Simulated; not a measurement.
# GaAs: thermal expansion from first principles

GaAs (space group F4̄3m, No. 216), with a = 5.603 Å. Computed with LDA phonons from the program in the quasi-harmonic approximation.

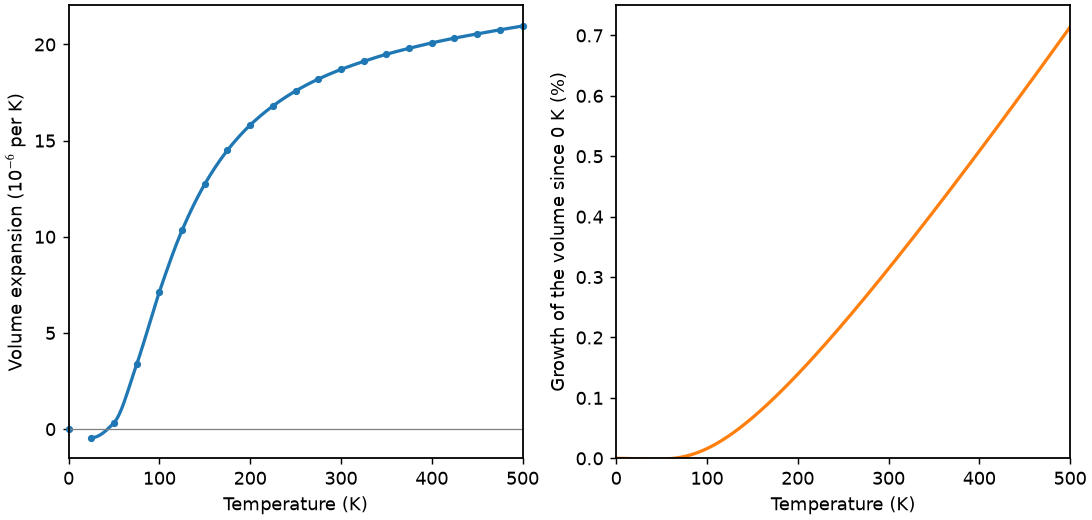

At 300 K the volume grows by 18.7 × 10⁻⁶ per kelvin, which is 6.2 × 10⁻⁶ for a length. Below about 40 K the coefficient is negative: there the crystal contracts as it warms. From 0 to 500 K the volume grows by 0.71 % in all. These are quasi-harmonic values: phonons at several volumes, no other anharmonic effects.

Cost of the run (DFPT phonons, LDA, GaAs, 2 atoms, k-mesh 12×12×12, cutoff 420 eV, q-mesh 4×4×4): 3.3 min of wall time on 4 threads of AMD EPYC 9R14 (Zen 4), shared host.
